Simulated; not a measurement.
**C₂H₈BFO: single points with varied inputs**

How do the results and run time of C₂H₈BFO respond when the settings are drawn wide?

Computed with an electronic-structure code, Gaussian basis. Level: the settings change from run to run.

### 1 The relaxed structure

An earlier PBE0-D4 in a triple-zeta def2 set relaxation fixed the geometry.

SMILES `C[B-](C)([OH2+])F`, 13 atoms, charge 0, spin multiplicity 1.

Atoms are counted from 1 here; the program's logs count them from 0.

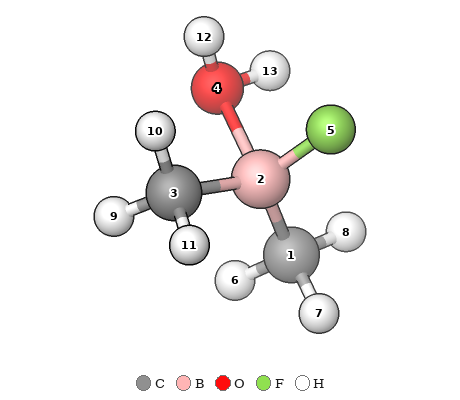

The structure; carbon grey, boron pink, oxygen red, fluorine green, hydrogen white; atoms are numbered from 1 in the order of the file.

As a file:

```xyz
13
charge 0, multiplicity 1
C    -1.4273    0.0564   -0.5320
B     0.1472    0.0943   -0.3677
C     0.9628   -1.1838    0.0894
O     0.3115    1.1778    1.1629
F     0.8075    0.9249   -1.2499
H    -1.9325   -0.3956    0.3250
H    -1.6775   -0.5513   -1.4084
H    -1.8636    1.0455   -0.7095
H     0.5298   -1.6723    0.9657
H     2.0165   -0.9680    0.2979
H     0.9550   -1.9184   -0.7231
H     1.2593    1.3292    1.2581
H    -0.0680    2.0267    0.9064
```

### 2 SPW92/6-31++G**

Options: coordinates scaled by 1.12.

in.yaml reads:

```yaml
crystal:
  periodic: [false, false, false]
  atoms:
    - {symbol: C, position_ang: [-1.598615, 0.063142, -0.595824]}
    - {symbol: B, position_ang: [0.164858, 0.105602, -0.411819]}
    - {symbol: C, position_ang: [1.078339, -1.325901, 0.100158]}
    - {symbol: O, position_ang: [0.348906, 1.319160, 1.302485]}
    - {symbol: F, position_ang: [0.904349, 1.035887, -1.399889]}
    - {symbol: H, position_ang: [-2.164391, -0.443066, 0.364022]}
    - {symbol: H, position_ang: [-1.878845, -0.617402, -1.577370]}
    - {symbol: H, position_ang: [-2.087262, 1.170922, -0.794677]}
    - {symbol: H, position_ang: [0.593408, -1.872965, 1.081615]}
    - {symbol: H, position_ang: [2.258430, -1.084193, 0.333618]}
    - {symbol: H, position_ang: [1.069637, -2.148647, -0.809834]}
    - {symbol: H, position_ang: [1.410427, 1.488722, 1.409114]}
    - {symbol: H, position_ang: [-0.076168, 2.269876, 1.015202]}
basis:
  gaussian: {orbitals: "6-31++G**"}
hamiltonian: {xc: {name: SPW92}}
```

On the command line:

```console
$ dft run in.yaml --threads 4 --pin off --events-out ev --progress --plain --max-ram 10444MiB
```

Log:

```text
Functional definition: SPW92
  name "SPW92"
  cite "Dirac, Proc. Camb. Phil. Soc. 26, 376 (1930) doi:10.1017/S0305004100016108"
  cite "Slater, Phys. Rev. 81, 385 (1951) doi:10.1103/PhysRev.81.385"
  cite "Perdew & Wang, Phys. Rev. B 45, 13244 (1992) doi:10.1103/PhysRevB.45.13244"
  exchange = slater_x
  correlation = pw_c
1377 factors; their error is unknown
mean field evaluation 1: about -7564.4924 eV, gradient 9.3e1 eV
mean field evaluation 2: about -7514.7641 eV, gradient 1.6e2 eV
mean field evaluation 4: about -7583.1929 eV, gradient 1.7e1 eV
mean field evaluation 8: about -7583.7868 eV, gradient 6.8e-2 eV
mean field evaluation 16: about -7583.6957 eV, gradient 1.3e-4 eV
mean field -7583.69572722 eV, -278.6956775619 hartree, gradient 4.1e-5 eV, S^2 0.000000; 0 other end points of the search recorded, 0 dependent functions left out
reference -7583.69580206 eV, -278.6956803121 hartree; 21, 21 occupied and 122, 122 virtual orbitals, 1377 factors
Total energy: -7583.69580206 eV, -278.6956803121 hartree
```

Wall time 0.75 s (4 threads of Arm Neoverse V2, shared host).

### 3 revPBE0/ANO-RCC-VTZP

Set apart from the defaults: atoms shaken by 0.15 Å, D3(BJ) with three-body dispersion.

in.yaml reads:

```yaml
crystal:
  periodic: [false, false, false]
  atoms:
    - {symbol: C, position_ang: [-1.522061, 0.108564, -0.567283]}
    - {symbol: B, position_ang: [0.115474, 0.197763, -0.469246]}
    - {symbol: C, position_ang: [0.978937, -1.026467, 0.114408]}
    - {symbol: O, position_ang: [0.671182, 0.788360, 1.173005]}
    - {symbol: F, position_ang: [0.773635, 1.157655, -1.263141]}
    - {symbol: H, position_ang: [-1.958456, -0.455359, 0.014827]}
    - {symbol: H, position_ang: [-1.655360, -0.421229, -1.476824]}
    - {symbol: H, position_ang: [-2.013671, 1.063571, -0.582777]}
    - {symbol: H, position_ang: [0.616535, -1.538376, 0.746531]}
    - {symbol: H, position_ang: [2.046449, -1.071338, 0.512356]}
    - {symbol: H, position_ang: [0.952577, -1.825356, -0.918658]}
    - {symbol: H, position_ang: [1.244117, 1.179679, 1.152770]}
    - {symbol: H, position_ang: [0.199504, 1.926896, 0.795175]}
basis:
  gaussian: {orbitals: ANO-RCC-VTZP}
hamiltonian: {xc: {name: revPBE0}, dispersion: d3bjatm}
output: {forces: true}
```

Same command.

Log:

```text
Functional definition: revPBE0
  name "revPBE0"
  cite "Zhang & Yang, Phys. Rev. Lett. 80, 890 (1998) doi:10.1103/PhysRevLett.80.890"
  cite "Adamo & Barone, J. Chem. Phys. 110, 6158 (1999) doi:10.1063/1.478522"
  cite "Perdew, Burke & Ernzerhof, Phys. Rev. Lett. 77, 3865 (1996) doi:10.1103/PhysRevLett.77.3865"
  parameter a = 0.25
  parameter kappa = 1.245
  parameter beta = 0.06672455060314922
  exchange = (1 - a)*pbe_x(kappa = kappa, mu = beta*pi^2/3) + a*exact_x
  correlation = pbe_c(beta = beta)
1627 factors; their error is unknown
mean field evaluation 1: about -7626.5835 eV, gradient 9.0e1 eV
mean field evaluation 2: about -7604.4895 eV, gradient 1.3e2 eV
mean field evaluation 4: about -7642.4586 eV, gradient 7.7e0 eV
mean field evaluation 8: about -7642.5604 eV, gradient 2.0e-1 eV
mean field evaluation 16: about -7642.5605 eV, gradient 7.0e-4 eV
mean field -7642.56047036 eV, -280.8589169722 hartree, gradient 2.7e-5 eV, S^2 0.000000; 0 other end points of the search recorded, 0 dependent functions left out
the calculation of the forces begins
reference -7642.56053961 eV, -280.8589195172 hartree; 21, 21 occupied and 241, 241 virtual orbitals, 1627 factors
Total energy: -7643.06934987 eV, -280.8776179491 hartree
Relativity: scalar
Atom 0 at    -1.522061     0.108564    -0.567283 Å, force     6.092884     5.282076    -5.017961 eV/Å
Atom 1 at     0.115474     0.197763    -0.469246 Å, force     1.103313    -0.642470     1.084390 eV/Å
Atom 2 at     0.978937    -1.026467     0.114408 Å, force     5.678618     1.954608   -12.868861 eV/Å
Atom 3 at     0.671182     0.788360     1.173005 Å, force   -36.098050   -12.595289     0.670696 eV/Å
Atom 4 at     0.773635     1.157655    -1.263141 Å, force    -0.822449    -0.730960     0.441354 eV/Å
Atom 5 at    -1.958456    -0.455359     0.014827 Å, force    -4.007244    -5.536485     6.692608 eV/Å
Atom 6 at    -1.655360    -0.421229    -1.476824 Å, force    -0.263186    -0.030749    -1.573126 eV/Å
Atom 7 at    -2.013671     1.063571    -0.582777 Å, force    -0.228976     0.528527    -0.336011 eV/Å
Atom 8 at     0.616535    -1.538376     0.746531 Å, force    -6.173482    -6.697536     8.524569 eV/Å
Atom 9 at     2.046449    -1.071338     0.512356 Å, force    -0.786665     1.067418    -1.326485 eV/Å
Atom 10 at     0.952577    -1.825356    -0.918658 Å, force     0.555648     1.591477     2.724326 eV/Å
Atom 11 at     1.244117     1.179679     1.152770 Å, force    34.320849    20.124251    -1.040669 eV/Å
Atom 12 at     0.199504     1.926896     0.795175 Å, force     0.628739    -4.314868     2.025170 eV/Å
Dipole moment:    -0.042750     0.359229     0.407736 e Å
```

Wall time 11 s (4 threads of Arm Neoverse V2, shared host); peak memory 1.1 GiB.

Largest force 39.799 eV/Å, dipole 2.62 D.

### 4 B97/6-31++G**

Set apart from the defaults: charge +1, multiplicity 2.

in.yaml reads:

```yaml
crystal:
  periodic: [false, false, false]
  atoms:
    - {symbol: C, position_ang: [-1.427334, 0.056377, -0.531985]}
    - {symbol: B, position_ang: [0.147194, 0.094288, -0.367695]}
    - {symbol: C, position_ang: [0.962803, -1.183841, 0.089426]}
    - {symbol: O, position_ang: [0.311523, 1.177822, 1.162933]}
    - {symbol: F, position_ang: [0.807455, 0.924899, -1.249901]}
    - {symbol: H, position_ang: [-1.932492, -0.395595, 0.325020]}
    - {symbol: H, position_ang: [-1.677540, -0.551252, -1.408366]}
    - {symbol: H, position_ang: [-1.863626, 1.045466, -0.709533]}
    - {symbol: H, position_ang: [0.529828, -1.672290, 0.965727]}
    - {symbol: H, position_ang: [2.016456, -0.968030, 0.297873]}
    - {symbol: H, position_ang: [0.955033, -1.918435, -0.723066]}
    - {symbol: H, position_ang: [1.259309, 1.329216, 1.258138]}
    - {symbol: H, position_ang: [-0.068007, 2.026675, 0.906430]}
basis:
  gaussian: {orbitals: "6-31++G**"}
total_charge: 1
magnetization: {spin_polarized: true, initial_magnetization: 1}
hamiltonian: {xc: {name: B97}}
output: {forces: true}
```

The command is unchanged.

Log:

```text
Functional definition: B97
  name "B97"
  cite "Becke, J. Chem. Phys. 107, 8554 (1997) doi:10.1063/1.475007"
  parameter cx = 0.1943
  parameter cx0 = 0.8094
  parameter cx1 = 0.5073
  parameter cx2 = 0.7481
  parameter css0 = 0.1737
  parameter css1 = 2.3487
  parameter css2 = -2.4868
  parameter cos0 = 0.9454
  parameter cos1 = 0.7471
  parameter cos2 = -4.5961
  exchange = spin_sum(e_x_unif_s*poly(b97_u_x, cx0, cx1, cx2)) + cx*exact_x
  correlation = spin_sum(e_c_pw_same_spin*poly(b97_u_same, css0, css1, css2))
      + integral(e_c_pw_opposite_spin*poly(b97_u_opposite, cos0, cos1, cos2))
1274 factors; integrals over basis functions are off by at most 1.1e-3 eV
mean field evaluation 1: about -7617.0367 eV, gradient 6.7e1 eV
mean field evaluation 2: about -7607.3007 eV, gradient 8.3e1 eV
mean field evaluation 4: about -7634.8146 eV, gradient 2.9e0 eV
mean field evaluation 8: about -7635.0079 eV, gradient 3.2e-1 eV
mean field evaluation 16: about -7635.0084 eV, gradient 6.0e-4 eV
mean field -7635.00838086 eV, -280.5813828022 hartree, gradient 7.0e-5 eV, S^2 0.753271; 0 other end points of the search recorded, 0 dependent functions left out
the calculation of the forces begins
reference -7635.00842386 eV, -280.5813843823 hartree; 21, 20 occupied and 122, 123 virtual orbitals, 1274 factors
Total energy: -7635.00842386 eV, -280.5813843823 hartree
Atom 0 at    -1.427334     0.056377    -0.531985 Å, force    -2.846079    -1.351121    -0.351766 eV/Å
Atom 1 at     0.147194     0.094288    -0.367695 Å, force     2.346154     4.292120    -0.448018 eV/Å
Atom 2 at     0.962803    -1.183841     0.089426 Å, force     0.497926    -3.083657     0.517481 eV/Å
Atom 3 at     0.311523     1.177822     1.162933 Å, force    -0.194438    -0.756662    -0.774695 eV/Å
Atom 4 at     0.807455     0.924899    -1.249901 Å, force    -0.828442    -1.231219     0.727270 eV/Å
Atom 5 at    -1.932492    -0.395595     0.325020 Å, force     0.341125    -0.115521     0.235483 eV/Å
Atom 6 at    -1.677540    -0.551252    -1.408366 Å, force     0.313754    -0.171472    -0.127504 eV/Å
Atom 7 at    -1.863626     1.045466    -0.709533 Å, force     0.722744     0.497679     0.055515 eV/Å
Atom 8 at     0.529828    -1.672290     0.965727 Å, force    -0.350513     0.243525     0.055891 eV/Å
Atom 9 at     2.016456    -0.968030     0.297873 Å, force     0.006184     0.868126    -0.131981 eV/Å
Atom 10 at     0.955033    -1.918435    -0.723066 Å, force    -0.238599     0.114857    -0.270981 eV/Å
Atom 11 at     1.259309     1.329216     1.258138 Å, force     0.362891     0.217064     0.322596 eV/Å
Atom 12 at    -0.068007     2.026675     0.906430 Å, force    -0.132707     0.476282     0.190709 eV/Å
Dipole moment:    -0.074074     0.009399     0.311717 e Å
```

It took 8 s on 4 threads of Arm Neoverse V2, shared host; peak memory 0.56 GiB.

Largest force 4.912 eV/Å, ⟨S²⟩ 0.753.

### 5 B97/def2-SVP

This run has charge -1, multiplicity 2, atoms shaken by 0.08 Å, the search for lower states set to light.

in.yaml reads:

```yaml
crystal:
  periodic: [false, false, false]
  atoms:
    - {symbol: C, position_ang: [-1.524649, 0.031095, -0.614017]}
    - {symbol: B, position_ang: [0.139235, 0.124262, -0.375708]}
    - {symbol: C, position_ang: [0.955133, -1.210728, 0.127828]}
    - {symbol: O, position_ang: [0.303517, 1.057903, 1.203089]}
    - {symbol: F, position_ang: [0.855899, 0.827411, -1.291636]}
    - {symbol: H, position_ang: [-2.019644, -0.338498, 0.335731]}
    - {symbol: H, position_ang: [-1.612173, -0.556898, -1.385773]}
    - {symbol: H, position_ang: [-1.857428, 1.035520, -0.774074]}
    - {symbol: H, position_ang: [0.628815, -1.792326, 0.931528]}
    - {symbol: H, position_ang: [1.906049, -0.934009, 0.258698]}
    - {symbol: H, position_ang: [0.885489, -1.808649, -0.631707]}
    - {symbol: H, position_ang: [1.191536, 1.233376, 1.356417]}
    - {symbol: H, position_ang: [-0.018022, 2.113877, 0.878136]}
basis:
  gaussian: {orbitals: def2-SVP}
total_charge: -1
magnetization: {spin_polarized: true, initial_magnetization: 1}
hamiltonian: {xc: {name: B97}}
scf: {lower_state_search: light}
```

Launched as before.

Log:

```text
Functional definition: B97
  name "B97"
  cite "Becke, J. Chem. Phys. 107, 8554 (1997) doi:10.1063/1.475007"
  parameter cx = 0.1943
  parameter cx0 = 0.8094
  parameter cx1 = 0.5073
  parameter cx2 = 0.7481
  parameter css0 = 0.1737
  parameter css1 = 2.3487
  parameter css2 = -2.4868
  parameter cos0 = 0.9454
  parameter cos1 = 0.7471
  parameter cos2 = -4.5961
  exchange = spin_sum(e_x_unif_s*poly(b97_u_x, cx0, cx1, cx2)) + cx*exact_x
  correlation = spin_sum(e_c_pw_same_spin*poly(b97_u_same, css0, css1, css2))
      + integral(e_c_pw_opposite_spin*poly(b97_u_opposite, cos0, cos1, cos2))
1225 factors; their error is unknown
mean field evaluation 1: about -7627.8180 eV, gradient 3.9e1 eV
mean field evaluation 2: about -7625.0504 eV, gradient 4.6e1 eV
mean field evaluation 4: about -7634.9947 eV, gradient 2.2e0 eV
mean field evaluation 8: about -7635.0181 eV, gradient 5.6e-2 eV
mean field evaluation 16: about -7635.0104 eV, gradient 1.6e-4 eV
mean field -7635.01043599 eV, -280.5814583265 hartree, gradient 2.0e-5 eV, S^2 0.750882; 0 other end points of the search recorded, 0 dependent functions left out
reference -7635.01046611 eV, -280.5814594335 hartree; 22, 21 occupied and 88, 89 virtual orbitals, 1225 factors
Total energy: -7635.01046611 eV, -280.5814594335 hartree
```

It took 4.3 s on 4 threads of Arm Neoverse V2, shared host.

⟨S²⟩ 0.751.

### 6 revPBE/def2-TZVPP

Options: charge -1, multiplicity 2, density fitting with def2-universal-jkfit.

in.yaml reads:

```yaml
crystal:
  periodic: [false, false, false]
  atoms:
    - {symbol: C, position_ang: [-1.427334, 0.056377, -0.531985]}
    - {symbol: B, position_ang: [0.147194, 0.094288, -0.367695]}
    - {symbol: C, position_ang: [0.962803, -1.183841, 0.089426]}
    - {symbol: O, position_ang: [0.311523, 1.177822, 1.162933]}
    - {symbol: F, position_ang: [0.807455, 0.924899, -1.249901]}
    - {symbol: H, position_ang: [-1.932492, -0.395595, 0.325020]}
    - {symbol: H, position_ang: [-1.677540, -0.551252, -1.408366]}
    - {symbol: H, position_ang: [-1.863626, 1.045466, -0.709533]}
    - {symbol: H, position_ang: [0.529828, -1.672290, 0.965727]}
    - {symbol: H, position_ang: [2.016456, -0.968030, 0.297873]}
    - {symbol: H, position_ang: [0.955033, -1.918435, -0.723066]}
    - {symbol: H, position_ang: [1.259309, 1.329216, 1.258138]}
    - {symbol: H, position_ang: [-0.068007, 2.026675, 0.906430]}
basis:
  gaussian: {orbitals: def2-TZVPP, fitting: {mean_field: def2-universal-jkfit}}
total_charge: -1
magnetization: {spin_polarized: true, initial_magnetization: 1}
hamiltonian: {xc: {name: revPBE}}
```

Same command.

Log:

```text
Functional definition: revPBE
  name "revPBE"
  cite "Zhang & Yang, Phys. Rev. Lett. 80, 890 (1998) doi:10.1103/PhysRevLett.80.890"
  cite "Perdew, Burke & Ernzerhof, Phys. Rev. Lett. 77, 3865 (1996) doi:10.1103/PhysRevLett.77.3865"
  parameter kappa = 1.245
  parameter beta = 0.06672455060314922
  exchange = pbe_x(kappa = kappa, mu = beta*pi^2/3)
  correlation = pbe_c(beta = beta)
523 factors; integrals over basis functions are off by at most 1.6e0 eV
mean field evaluation 1: about -7633.4871 eV, gradient 5.2e1 eV
mean field evaluation 2: about -7610.8106 eV, gradient 8.1e1 eV
mean field evaluation 4: about -7645.9771 eV, gradient 8.2e0 eV
mean field evaluation 8: about -7646.2114 eV, gradient 5.5e-2 eV
mean field evaluation 16: about -7646.2078 eV, gradient 2.0e-4 eV
mean field -7646.20779888 eV, -280.9929538232 hartree, gradient 5.1e-5 eV, S^2 0.750661; 1 other end points of the search recorded, 0 dependent functions left out
reference -7646.20786239 eV, -280.9929561571 hartree; 22, 21 occupied and 245, 246 virtual orbitals, 523 factors
Total energy: -7646.20786239 eV, -280.9929561571 hartree
```

Run time: 3.9 s. Hardware: 4 threads of Arm Neoverse V2, shared host.

⟨S²⟩ 0.751.

### 7 B3LYP5/def2-SVP

in.yaml: that of step 6 with these lines changed.

```diff
@@ -17,5 +17,4 @@
 basis:
-  gaussian: {orbitals: def2-TZVPP, fitting: {mean_field: def2-universal-jkfit}}
-total_charge: -1
-magnetization: {spin_polarized: true, initial_magnetization: 1}
-hamiltonian: {xc: {name: revPBE}}
+  gaussian: {orbitals: def2-SVP}
+hamiltonian: {xc: {name: B3LYP5}}
+output: {forces: true}
```

The command is unchanged.

Log:

```text
Functional definition: B3LYP5
  name "B3LYP5"
  cite "Stephens, Devlin, Chabalowski & Frisch, J. Phys. Chem. 98, 11623 (1994) doi:10.1021/j100096a001"
  cite "Becke, Phys. Rev. A 38, 3098 (1988) doi:10.1103/PhysRevA.38.3098"
  cite "Lee, Yang & Parr, Phys. Rev. B 37, 785 (1988) doi:10.1103/PhysRevB.37.785"
  cite "Vosko, Wilk & Nusair, Can. J. Phys. 58, 1200 (1980) doi:10.1139/p80-159"
  parameter a0 = 0.2
  parameter ax = 0.72
  parameter ac = 0.81
  exchange = (1 - a0 - ax)*slater_x + ax*b88_x + a0*exact_x
  correlation = (1 - ac)*vwn5_c + ac*lyp_c
1108 factors; integrals over basis functions are off by at most 1.4e-3 eV
mean field evaluation 1: about -7625.2854 eV, gradient 7.4e1 eV
mean field evaluation 2: about -7619.5906 eV, gradient 8.9e1 eV
mean field evaluation 4: about -7637.0226 eV, gradient 3.6e0 eV
mean field evaluation 8: about -7637.2628 eV, gradient 2.0e-1 eV
mean field evaluation 16: about -7637.2628 eV, gradient 1.4e-5 eV
mean field -7637.26283713 eV, -280.6642325419 hartree, gradient 1.4e-5 eV, S^2 0.000000; 0 other end points of the search recorded, 0 dependent functions left out
the calculation of the forces begins
reference -7637.26305724 eV, -280.6642406306 hartree; 21, 21 occupied and 89, 89 virtual orbitals, 1108 factors
Total energy: -7637.26305724 eV, -280.6642406306 hartree
Atom 0 at    -1.427334     0.056377    -0.531985 Å, force     0.139063    -0.006178     0.037229 eV/Å
Atom 1 at     0.147194     0.094288    -0.367695 Å, force     0.001518     0.014233     0.017527 eV/Å
Atom 2 at     0.962803    -1.183841     0.089426 Å, force    -0.088221     0.112475    -0.021505 eV/Å
Atom 3 at     0.311523     1.177822     1.162933 Å, force    -0.192033    -0.315134     0.094550 eV/Å
Atom 4 at     0.807455     0.924899    -1.249901 Å, force     0.097466     0.135094    -0.102472 eV/Å
Atom 5 at    -1.932492    -0.395595     0.325020 Å, force    -0.168432    -0.137977     0.250341 eV/Å
Atom 6 at    -1.677540    -0.551252    -1.408366 Å, force    -0.073004    -0.181504    -0.262798 eV/Å
Atom 7 at    -1.863626     1.045466    -0.709533 Å, force    -0.132891     0.294857    -0.051176 eV/Å
Atom 8 at     0.529828    -1.672290     0.965727 Å, force    -0.120569    -0.162365     0.262990 eV/Å
Atom 9 at     2.016456    -0.968030     0.297873 Å, force     0.314977     0.062532     0.065127 eV/Å
Atom 10 at     0.955033    -1.918435    -0.723066 Å, force    -0.002955    -0.218029    -0.244755 eV/Å
Atom 11 at     1.259309     1.329216     1.258138 Å, force     0.291579     0.107948     0.024870 eV/Å
Atom 12 at    -0.068007     2.026675     0.906430 Å, force    -0.066499     0.294048    -0.069929 eV/Å
Dipole moment:     0.102264     0.433449     0.481314 e Å
```

It took 1.4 s on 4 threads of Arm Neoverse V2, shared host.

Largest force 0.381 eV/Å, dipole 3.15 D.

### 8 HSE06/def2-TZVP

Set apart from the defaults: finite nuclei, D4 dispersion, the search for lower states set to light.

in.yaml: that of step 7 with these lines changed.

```diff
@@ -17,4 +17,5 @@
 basis:
-  gaussian: {orbitals: def2-SVP}
-hamiltonian: {xc: {name: B3LYP5}}
+  gaussian: {orbitals: def2-TZVP, nuclear_model: gaussian}
+hamiltonian: {xc: {name: HSE06}, dispersion: d4}
+scf: {lower_state_search: light}
 output: {forces: true}
```

Launched as before.

Log:

```text
Functional definition: HSE06
  name "HSE06"
  cite "Heyd, Scuseria & Ernzerhof, J. Chem. Phys. 118, 8207 (2003) doi:10.1063/1.1564060"
  cite "Krukau, Vydrov, Izmaylov & Scuseria, J. Chem. Phys. 125, 224106 (2006) doi:10.1063/1.2404663"
  cite "Heyd & Scuseria, J. Chem. Phys. 120, 7274 (2004) doi:10.1063/1.1668634"
  cite "Ernzerhof & Perdew, J. Chem. Phys. 109, 3313 (1998) doi:10.1063/1.476928"
  cite "Perdew, Burke & Ernzerhof, Phys. Rev. Lett. 77, 3865 (1996) doi:10.1103/PhysRevLett.77.3865"
  parent pbe
  parameter a = 0.25
  parameter omega = 0.11/bohr
  # The whole range is PBE's own exchange, as in plane waves. The composition of these papers is wPBEh.
  exchange = pbe_x - a*pbe_x_sr(omega) + a*exact_x_sr(omega)
  correlation = pbe_c
1188 factors; their error is unknown
101 factors; integrals over basis functions are off by at most 3.3e-7 eV
mean field evaluation 1: about -7627.9349 eV, gradient 8.1e1 eV
mean field evaluation 2: about -7619.4393 eV, gradient 1.0e2 eV
mean field evaluation 4: about -7641.2247 eV, gradient 5.5e0 eV
mean field evaluation 8: about -7641.2756 eV, gradient 1.2e-1 eV
mean field evaluation 16: about -7641.2764 eV, gradient 1.2e-4 eV
mean field -7641.27636496 eV, -280.8117269690 hartree, gradient 4.3e-5 eV, S^2 0.000000; 0 other end points of the search recorded, 0 dependent functions left out
the calculation of the forces begins
reference -7641.27640737 eV, -280.8117285275 hartree; 21, 21 occupied and 182, 182 virtual orbitals, 1188 factors
Total energy: -7641.43642341 eV, -280.8176090086 hartree
Atom 0 at    -1.427334     0.056377    -0.531985 Å, force     0.001563    -0.000560     0.001040 eV/Å
Atom 1 at     0.147194     0.094288    -0.367695 Å, force     0.006355     0.012709    -0.002476 eV/Å
Atom 2 at     0.962803    -1.183841     0.089426 Å, force    -0.001628     0.001534     0.000554 eV/Å
Atom 3 at     0.311523     1.177822     1.162933 Å, force    -0.006085    -0.008247     0.001294 eV/Å
Atom 4 at     0.807455     0.924899    -1.249901 Å, force    -0.003606    -0.006363     0.003386 eV/Å
Atom 5 at    -1.932492    -0.395595     0.325020 Å, force    -0.002927    -0.001498     0.002153 eV/Å
Atom 6 at    -1.677540    -0.551252    -1.408366 Å, force    -0.002371    -0.002155    -0.003842 eV/Å
Atom 7 at    -1.863626     1.045466    -0.709533 Å, force    -0.002952     0.003649    -0.001383 eV/Å
Atom 8 at     0.529828    -1.672290     0.965727 Å, force    -0.000447    -0.002658     0.002924 eV/Å
Atom 9 at     2.016456    -0.968030     0.297873 Å, force     0.004973    -0.000270     0.000854 eV/Å
Atom 10 at     0.955033    -1.918435    -0.723066 Å, force     0.000857    -0.003724    -0.003375 eV/Å
Atom 11 at     1.259309     1.329216     1.258138 Å, force     0.007043     0.002599     0.000288 eV/Å
Atom 12 at    -0.068007     2.026675     0.906430 Å, force    -0.000774     0.004984    -0.001417 eV/Å
Dipole moment:     0.089796     0.401886     0.466200 e Å
```

Run time: 3.1 s. Hardware: 4 threads of Arm Neoverse V2, shared host; peak memory 0.49 GiB.

Largest force 0.014 eV/Å, dipole 2.99 D.

(Part 1 of 2 ends here.)
